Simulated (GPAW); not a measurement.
# Near-edge structure at the Mo L₃ edge of Mo on a W site in AlWO4, part 2 of 3

Aim: near-edge spectra at the defect, next to it and farther off in Mo on a W site in AlWO4.

GPAW 26.7.0; X-ray absorption from dipole matrix elements to empty bands, plane-wave PAW LDA.

So far. Step 3 (The field without a hole): The mesh shows a gap of 0.66 eV. The excited electron is kept all the same, which keeps the cell neutral.

### Step 5. Spectrum with XCH, Mo atom 1

The holes are 6.3 Å apart. In GPAW the data set carries the hole's charge, so charge=0 means a charged cell and charge=-1 a neutral one. The excited electron is kept in the cell, where it fills the lowest empty states and screens the hole. After the field has converged, empty bands are computed with the density fixed and the dipole matrix elements are summed.

The absorber has 2 O at 1.89 Å, 2 O at 1.98 Å and 2 O at 2.01 Å (distorted octahedral; the defect atom itself).

File xas.py:

```python
import numpy as np
from ase import Atoms
from ase.parallel import parprint, paropen
from gpaw import GPAW, PW, FermiDirac, Mixer, MixerDif, setup_paths
from gpaw.test import gen
setup_paths.insert(0, '.')
gen('Mo', name='fch2p', xcname='LDA', corehole=(2, 1, 1), write_xml=True)
from gpaw.mpi import world
world.barrier()

atoms = Atoms('MoW3Al4O16',
    cell=[[6.34346862, 0, 0],
     [0, -6.64345056, 0],
     [-3.17173431, 3.32172528, -5.64432692]],
    scaled_positions=[[0.8671812, 0.8670354, 0.7334287],
     [0.1333823, 0.1333112, 0.2649905],
     [0.3669629, 0.3665486, 0.7315573],
     [0.6350826, 0.6347434, 0.2689911],
     [0.5002153, 0.0001746, 0.9992867],
     [0.750529, 0.2496166, 0.4987676],
     [0.000455, 0.500018, 0.9988497],
     [0.2500927, 0.75063, 0.4994837],
     [0.501013, 0.6984623, 0.0002068],
     [0.7486384, 0.9682618, 0.4958291],
     [0.0013214, 0.2005727, 0.00116],
     [0.2511137, 0.4717264, 0.4996073],
     [0.5009143, 0.3027883, 0.0002648],
     [0.7480939, 0.5280134, 0.4958423],
     [0.0015035, 0.8017812, 0.0012024],
     [0.2504203, 0.0294746, 0.499556],
     [0.5772933, 0.8758721, 0.750015],
     [0.825429, 0.1247405, 0.2489923],
     [0.0755614, 0.3747706, 0.7486464],
     [0.3256152, 0.6250764, 0.2489912],
     [0.1739722, 0.875241, 0.7497849],
     [0.4252615, 0.1249189, 0.2489817],
     [0.6753463, 0.374744, 0.7488202],
     [0.9245048, 0.6249612, 0.2489071]],
    pbc=True)
atoms.calc = calc = GPAW(legacy_gpaw=True, mode=PW(450, force_complex_dtype=True), xc='LDA', setups={0: 'fch2p'},
    kpts={'size': (2, 2, 2), 'gamma': True}, occupations=FermiDirac(0.04),
    charge=-1, mixer=Mixer(0.1, 5, 50), maxiter=150,
    convergence={'density': 0.0001, 'eigenstates': 1e-6}, txt='scf.txt')
energy = atoms.get_potential_energy() + calc.get_reference_energy()
ef = calc.get_fermi_level()
out = dict(energy=energy, fermi=ef, forces=atoms.get_forces().tolist())
parprint(f'all-electron energy {energy:.4f} eV, Fermi level {ef:.4f} eV')
ev = np.array([[calc.get_eigenvalues(k, s) for k in range(len(calc.get_ibz_k_points()))] for s in range(calc.get_number_of_spins())])
out['homo'], out['lumo'], out['counts'] = ev[ev < ef].max(), ev[ev > ef].min(), sorted(set((ev < ef).sum((0, 2)).tolist()))
out['filled'] = (ev[:, 0] < ef).sum(1).tolist()

from ase.units import Ha
from gpaw.xas import dipole_matrix_elements
nb = int(calc.get_number_of_electrons() / 2) + 133
top, nb = nb, nb + 8 + nb // 12
nscf = calc.fixed_density(kpts={'size': (3, 3, 3), 'gamma': True}, nbands=nb,
    convergence={'bands': top, 'eigenstates': 5e-3}, maxiter=60, txt='nscf.txt')
cell = atoms.cell.array
ops = [cell.T @ U.T @ np.linalg.inv(cell.T) for U in nscf.wfs.kd.symmetry.op_scc]
filled = [82]  # bands filled in the ground state, by spin
E = np.arange(-6, 28, 0.1)
fwhm = np.interp(E, [4, 25], [1.78, 3.5])
Y, X, zero, highest = 0, 0, 1e9, 1e9
for spin in range(nscf.get_number_of_spins()):
    wfs = nscf.wfs
    mine = wfs.bd.get_slice()  # this rank's bands
    A = dipole_matrix_elements(wfs.setups[0])
    eps = np.zeros((wfs.kd.nibzkpts, nb))
    d = np.zeros((3, A.shape[1], wfs.kd.nibzkpts, nb), complex)
    for kpt in wfs.kpt_u:
        if kpt.s == spin and 0 in kpt.P_ani:
            eps[kpt.k, mine] = kpt.eps_n * Ha
            d[:, :, kpt.k, mine] = (kpt.weight * wfs.nspins / 2) ** 0.5 * np.inner(A, kpt.P_ani[0])
    world.sum(eps)
    world.sum(d)
    T = np.einsum('amkn,bmkn->abkn', d, d.conj()).real
    T = sum(np.einsum('ai,ijkn,bj->abkn', R, T, R) for R in ops) / len(ops)
    empty = np.ones_like(eps, bool) & (np.arange(nb) >= filled[spin])
    zero, highest = min(zero, eps[empty].min()), min(highest, eps[:, top - 1].min())
    lines = [(eps, T, empty)] if spin == 0 else lines + [(eps, T, empty)]
for eps, T, empty in lines:
    f = np.einsum('aakn->akn', T).reshape(3, -1)
    x = eps.ravel() - zero
    w = np.interp(x, E, fwhm) / 2.35482
    g = np.exp(-0.5 * ((E[:, None] - x) / w) ** 2) / (w * (2 * np.pi) ** 0.5)
    Y = Y + (f * empty.ravel()) @ g.T
    X = X + (f * ~empty.ravel()) @ g.T
out.update(E=E.round(2).tolist(), xas=Y.tolist(), xes=X.tolist(), zero=zero, valid=highest - zero, nk=len(eps), nb=nb)
for i in range(0, len(E), 10):
    parprint(f'{E[i]:7.2f}', *(f'{v:10.3e}' for v in Y[:, i]))
import json
with paropen('out.json', 'w') as f:
    json.dump(out, f)
```

Command:

```bash
$ OMP_NUM_THREADS=1 mpirun -n 4 gpaw python xas.py
```

Numbers of over 12 decimals in the logs are rounded to 6 here.

The log of the run:

```text
Input parameters:
  charge: -1
  convergence: {density: 0.0001,
                eigenstates: 1e-06}
  kpts: {gamma: True,
         size: (2, 2, 2)}
  maxiter: 150
  mixer: {backend: pulay,
          beta: 0.1,
          method: separate,
          nmaxold: 5,
          weight: 50}
  mode: {ecut: 450.000000,
         force_complex_dtype: True,
         name: pw}
  occupations: {fixmagmom: False,
                name: fermi-dirac,
                width: 0.04}
  setups: {0: fch2p}

Initialize ...

[... PAW data sets ...]

Reference energy: -1481774.418062  # eV

Spin-paired calculation

[... convergence settings ...]
Symmetries present (total): 1
  [... symmetry matrices ...]

8 k-points: 2 x 2 x 2 Monkhorst-Pack grid + [1/4,1/4,1/4]
8 k-points in the irreducible part of the Brillouin zone
       k-points in crystal coordinates                weights
   0:     0.00000000    0.00000000    0.00000000          1/8
   1:     0.00000000    0.00000000    0.50000000          1/8
   2:     0.00000000    0.50000000    0.00000000          1/8
   3:     0.00000000    0.50000000    0.50000000          1/8
   4:     0.50000000    0.00000000    0.00000000          1/8
   5:     0.50000000    0.00000000    0.50000000          1/8
   6:     0.50000000    0.50000000    0.00000000          1/8
   7:     0.50000000    0.50000000    0.50000000          1/8

Wave functions: Plane wave expansion
  Cutoff energy: 450.000 eV
  Number of coefficients (min, max): 5138, 5179
  Pulay-stress correction: 0.000000 eV/Ang^3 (de/decut=0.000000)
  Using FFTW library
  Wavefunction extrapolation:
    Improved wavefunction reuse through dual PAW basis

Occupation numbers: Fermi-Dirac:
  width: 0.0400  # eV

Eigensolver
   Davidson(niter=2)

Densities:
  Coarse grid: 32*35*36 grid
  Fine grid: 64*70*72 grid
  Total Charge: 0.000000

Density mixing:
  Method: separate
  Backend: pulay
  Linear mixing parameter: 0.1
  old densities: 5
  Width of damping distribution: 1.1
  Damping of long wavelength oscillations: 50

[... Hamiltonian set-up ...]
Number of atoms: 24
Number of atomic orbitals: 132
Number of bands in calculation: 103
Number of valence electrons: 165
Bands to converge: occupied

... initialized

Initializing position-dependent things.

Density initialized from atomic densities
Creating initial wave functions:
  103 bands from LCAO basis set

                 O       O
                  WO   O     O
               O       O  Al
                 O O    W    O
              O AlW Al O O
                       O
           AlO     O    Mo

Atomic positions and initial magnetic moments

Positions:
   0 Mo     3.174696   -3.323858   -4.139711    ( 0.0000,  0.0000,  0.0000)
   1 W      0.005627   -0.005421   -1.495693    ( 0.0000,  0.0000,  0.0000)
   2 W      0.007512   -0.005115   -4.129149    ( 0.0000,  0.0000,  0.0000)
   3 W      3.175458   -3.323372   -1.518274    ( 0.0000,  0.0000,  0.0000)
   4 Al     0.003628    3.318196   -5.640301    ( 0.0000,  0.0000,  0.0000)
   5 Al     3.178999   -0.001547   -2.815207    ( 0.0000,  0.0000,  0.0000)
   6 Al    -3.165200   -0.003941   -5.637834    ( 0.0000,  0.0000,  0.0000)
[...]
21 O      1.907929   -0.002844   -1.405334    ( 0.0000,  0.0000,  0.0000)
  22 O      1.908979   -0.002218   -4.226586    ( 0.0000,  0.0000,  0.0000)
  23 O      5.075100   -3.325098   -1.404913    ( 0.0000,  0.0000,  0.0000)

Unit cell:
           periodic     x           y           z      points  spacing
  1. axis:    yes    6.343469    0.000000    0.000000    32     0.1728
  2. axis:    yes    0.000000   -6.643451    0.000000    35     0.1636
  3. axis:    yes   -3.171734    3.321725   -5.644327    36     0.1568

  Lengths:   6.343469   6.643451   7.276825
  Angles:  117.160202 115.840531  90.000000

Effective grid spacing dv^(1/3) = 0.1807

iter:   1  -242.338193
iter:   2  -226.300161   -0.77  -0.88
iter:   3  -218.708464   -0.90  -1.02
iter:   4  -217.613657   -1.34  -1.23
iter:   5  -217.802431   -1.61  -1.38
iter:   6  -217.011381   -2.17  -1.61
iter:   7  -216.987188   -3.39  -1.94
iter:   8  -216.887143   -2.81  -2.11
iter:   9  -216.882217   -3.70  -2.67
iter:  10  -216.881477c  -4.64  -2.94
iter:  11  -216.880912c  -5.00  -3.09
iter:  12  -216.880730c  -5.28  -3.25
iter:  13  -216.880654c  -5.78  -3.34
iter:  14  -216.880642c  -6.22c -3.47
iter:  15  -216.880618c  -6.51c -3.67
iter:  16  -216.880616c  -7.48c -4.24c

Converged after 16 iterations.

Dipole moment: (-1.280480, 0.121060, 0.904555) |e|*Ang

Energy contributions relative to reference atoms: (reference = -1481774.418062)

Kinetic:        +83.354745
Potential:      -87.755095
External:        +0.000000
XC:            -210.354085
Entropy (-ST):   -0.048688
Local:           -2.101837
SIC:             +0.000000
--------------------------
Free energy:   -216.904960
Extrapolated:  -216.880616

Showing only first 2 kpts
 Kpt  Band  Eigenvalues  Occupancy
  0    80      6.40361    2.00000
  0    81      7.33585    1.99998
  0    82      7.70314    1.83172
  0    83      8.30548    0.00001

  1    80      6.53762    2.00000
  1    81      7.46213    1.99956
  1    82      7.82190    0.71712
[...]
Fermi level: 7.79864

No gap
No difference between direct/indirect transitions

Forces in eV/Ang:
  0 Mo    0.01353   -0.00467   -0.14010
  1 W     0.00066    0.00909    0.20869
  2 W    -0.01256    0.00783    0.30583
  3 W     0.00586    0.00103   -1.00408
  4 Al    0.00782    0.00257   -0.04080
  5 Al   -0.01106    0.00468   -0.11070
  6 Al   -0.00900    0.00252    0.10850
[...]
21 O     0.08000    0.00423   -0.03413
 22 O    -0.07939   -0.00034   -0.02770
 23 O    -0.04817    0.00187    0.02059
Scalar-relativistic atomic LDA calculation for Mo (Molybdenum, Z=42)
Core hole in 2p state (2p occupation: 5.0)
750 radial gridpoints.
|------------------------------------------------|
|------------------------------------------------|
[... the atom generator's iteration count ...]

Energy contributions:
-------------------------
Kinetic:    +4069.939511
XC:          -114.986786
Potential:  -7904.251192
-------------------------
Total:      -3949.298467

state      eigenvalue         ekin         rmax
-----------------------------------------------
1s^2.0 :  -732.879458   922.442030        0.023
2s^2.0 :  -106.290244   189.651213        0.129
2p^5.0 :   -95.939490   182.814278        0.103
3s^2.0 :   -18.826083    51.152366        0.379
3p^6.0 :   -15.320829    47.719753        0.370
3d^10.0:    -9.563838    43.120998        0.311
4s^2.0 :    -2.902441    12.067156        0.960
4p^6.0 :    -1.920775     9.911429        1.029
4d^5.0 :    -0.535218     5.316639        1.263
5s^1.0 :    -0.422161     1.662325        2.644
5p^0.0 :    -0.258040     1.062298        3.253
-----------------------------------------------
(units: Bohr and Hartree)

Generating PAW setup
Kinetic energy of the core from tauc = 4036.610472
Cutoffs:
rc(s)=2.340
rc(p)=2.450
rc(d)=2.450
rc(vbar)=2.340
rc(comp)=2.270
rc(nct)=2.450

Kinetic energy of the core states: 3958.091103
Charge: 1.0
Core electrons: 27.0
Valence electrons: 14.0
Pseudo-core charge: 0.000160
Shape function alpha=1.941
Pseudo-electron charge 6.140063
state    eigenvalue         norm
--------------------------------
4s(2) :    -2.902441     0.422814
5s(1) :    -0.422161     0.980556
4p(6) :    -1.920775     0.275464
5p(0) :    -0.258040     0.974464
4d(5) :    -0.535218     0.532187
*d    :     0.464782
--------------------------------

Diagonalizing with gridspacing h=0.050

state   all-electron     PAW
-------------------------------
4s:      -2.902441    -2.903099
4p:      -1.920775    -1.922004
4d:      -0.535218    -0.537058
*f:                   -0.026104
-------------------------------
all-electron energy -1481991.2987 eV, Fermi level 7.7986 eV
[...]
25.00  5.217e-06  5.099e-06  6.479e-06
  26.00  5.806e-06  5.847e-06  5.933e-06
  27.00  6.460e-06  6.823e-06  5.468e-06
```

It took 2.4 min on 4 MPI ranks of AMD EPYC 7R43, shared host; peak memory 0.54 GiB; 9.7 min of CPU time.

The Mo L₃ spectrum, Mo atom 1, excited-electron core hole (neutral cell) (energy from the bottom of the conduction band, which holds the excited electron; intensity scaled to a mean of 1 over the first 20 eV):

| E (eV) | isotropic | ε ∥ x | ε ∥ y | ε ∥ z |
| --- | --- | --- | --- | --- |
| -2.0 | 0.05 | 0.08 | 0.02 | 0.05 |
| -0.5 | 2.23 | 3.33 | 1.46 | 1.90 |
| 1.0 | 2.82 | 3.77 | 2.51 | 2.17 |
| 2.5 | 2.34 | 1.20 | 2.80 | 3.02 |
| 4.0 | 3.96 | 3.94 | 4.09 | 3.85 |
| 5.5 | 0.99 | 1.65 | 0.73 | 0.60 |
| 7.0 | 0.20 | 0.25 | 0.16 | 0.18 |
| 8.5 | 0.11 | 0.10 | 0.06 | 0.17 |
| 10.0 | 0.18 | 0.15 | 0.15 | 0.25 |
| 11.5 | 0.25 | 0.25 | 0.22 | 0.30 |
| 13.0 | 0.32 | 0.32 | 0.29 | 0.37 |
| 14.5 | 0.39 | 0.36 | 0.38 | 0.42 |
| 16.0 | 0.40 | 0.38 | 0.40 | 0.41 |
| 17.5 | 0.41 | 0.41 | 0.41 | 0.41 |
| 19.0 | 0.41 | 0.40 | 0.46 | 0.38 |
| 20.5 | 0.36 | 0.35 | 0.40 | 0.34 |
| 22.0 | 0.33 | 0.32 | 0.33 | 0.36 |
| 23.5 | 0.34 | 0.31 | 0.31 | 0.41 |
| 25.0 | 0.35 | 0.33 | 0.32 | 0.41 |
| 26.5 | 0.38 | 0.39 | 0.40 | 0.36 |

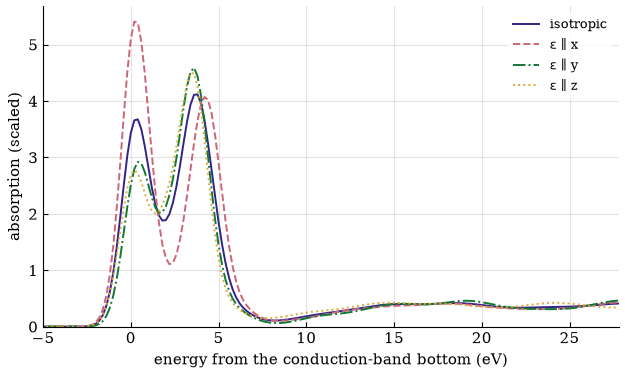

The Mo L₃ edge, Mo atom 1, excited-electron core hole (neutral cell): main maxima at 0.4, 3.8 and 18.4 eV.

Main maxima below 27 eV (height): 0.4 eV (3.67), 3.8 eV (4.12) and 18.4 eV (0.42). At an L edge the dipole rule selects empty d (and weakly s) states on the absorber, and the strong line at the onset measures the empty part of its d band.

The energy difference (zero at 2547 eV) isn't read as a photon energy: for so heavy an absorber the terms left out (core spin–orbit splitting, the hole's spin, the functional's error) amount to tens of eV or more.

### Step 6. Reference energy of the cell

The absorbing element, whose data set is made anew, changes for the next run, so it gets a reference energy of its own.

File scf.py:

```python
import numpy as np
from ase import Atoms
from ase.parallel import parprint, paropen
from gpaw import GPAW, PW, FermiDirac, Mixer, MixerDif, setup_paths
from gpaw.test import gen
setup_paths.insert(0, '.')
gen('O', name='nch1s', xcname='LDA', corehole=(1, 0, 0), write_xml=True)
from gpaw.mpi import world
world.barrier()

atoms = Atoms('MoW3Al4O16',
    cell=[[6.34346862, 0, 0],
     [0, -6.64345056, 0],
     [-3.17173431, 3.32172528, -5.64432692]],
    scaled_positions=[[0.8671812, 0.8670354, 0.7334287],
     [0.1333823, 0.1333112, 0.2649905],
     [0.3669629, 0.3665486, 0.7315573],
     [0.6350826, 0.6347434, 0.2689911],
     [0.5002153, 0.0001746, 0.9992867],
     [0.750529, 0.2496166, 0.4987676],
     [0.000455, 0.500018, 0.9988497],
     [0.2500927, 0.75063, 0.4994837],
     [0.501013, 0.6984623, 0.0002068],
     [0.7486384, 0.9682618, 0.4958291],
     [0.0013214, 0.2005727, 0.00116],
     [0.2511137, 0.4717264, 0.4996073],
     [0.5009143, 0.3027883, 0.0002648],
     [0.7480939, 0.5280134, 0.4958423],
     [0.0015035, 0.8017812, 0.0012024],
     [0.2504203, 0.0294746, 0.499556],
     [0.5772933, 0.8758721, 0.750015],
     [0.825429, 0.1247405, 0.2489923],
     [0.0755614, 0.3747706, 0.7486464],
     [0.3256152, 0.6250764, 0.2489912],
     [0.1739722, 0.875241, 0.7497849],
     [0.4252615, 0.1249189, 0.2489817],
     [0.6753463, 0.374744, 0.7488202],
     [0.9245048, 0.6249612, 0.2489071]],
    pbc=True)
atoms.calc = calc = GPAW(legacy_gpaw=True, mode=PW(450, force_complex_dtype=True), xc='LDA', setups={16: 'nch1s'},
    kpts={'size': (2, 2, 2), 'gamma': True}, occupations=FermiDirac(0.02),
    charge=0, mixer=Mixer(0.1, 5, 50), maxiter=150,
    convergence={'density': 0.0001, 'eigenstates': 1e-6}, txt='scf.txt')
energy = atoms.get_potential_energy() + calc.get_reference_energy()
ef = calc.get_fermi_level()
out = dict(energy=energy, fermi=ef, forces=atoms.get_forces().tolist())
parprint(f'all-electron energy {energy:.4f} eV, Fermi level {ef:.4f} eV')
ev = np.array([[calc.get_eigenvalues(k, s) for k in range(len(calc.get_ibz_k_points()))] for s in range(calc.get_number_of_spins())])
out['homo'], out['lumo'], out['counts'] = ev[ev < ef].max(), ev[ev > ef].min(), sorted(set((ev < ef).sum((0, 2)).tolist()))
out['filled'] = (ev[:, 0] < ef).sum(1).tolist()
import json
with paropen('out.json', 'w') as f:
    json.dump(out, f)
```

Command:

```bash
$ OMP_NUM_THREADS=1 mpirun -n 4 gpaw python scf.py
```

The log of the run:

```text
Input parameters:
  convergence: {density: 0.0001,
                eigenstates: 1e-06}
  kpts: {gamma: True,
         size: (2, 2, 2)}
  maxiter: 150
  mixer: {backend: pulay,
          beta: 0.1,
          method: separate,
          nmaxold: 5,
          weight: 50}
  mode: {ecut: 450.000000,
         force_complex_dtype: True,
         name: pw}
  occupations: {fixmagmom: False,
                name: fermi-dirac,
[...]
2s(2) :    -0.872866     1.079797
*s    :     0.127134
2p(4) :    -0.337925     0.876472
*p    :     0.662075
*d    :     0.000000
--------------------------------

Diagonalizing with gridspacing h=0.050

state   all-electron     PAW
-------------------------------
2s:      -0.872866    -0.873954
2p:      -0.337925    -0.341740
*d:                    0.050276
*f:                    0.077289
-------------------------------
all-electron energy -1484538.4926 eV, Fermi level 7.9465 eV
[key lines of the parts left out:]
Converged after 15 iterations.
Dipole moment: (-1.020805, -0.154238, 0.742885) |e|*Ang
Free energy:   -210.146584
Fermi level: 7.94653
```

Elapsed: 51 s, on 4 MPI ranks; peak memory 0.36 GiB.

Reference energy: -1484538.493 eV with the cores included.

[end of part 2 of 3]

[Banner, clock and machine lines of the logs are left out without a mark of their own.]

[Logs are printed without paths, hosts, clocks, repeated set-up lines and the standing remarks that a program may print on its own settings, such as how far it seeks lower states.]

[Hosts, paths, dates, database ids (printed as entryN), source tags and the programs' standing remarks are cut or masked in the printed files.]

[Lists of maxima count a maximum above −3 eV only where it reaches 4 % of the highest in the window and stands out from its surroundings by 2 % of it (1.5 % where it reaches 55 %); shoulders and weaker maxima are passed over, and of the rest the first, up to two pre-edge ones and the few strongest are named.]
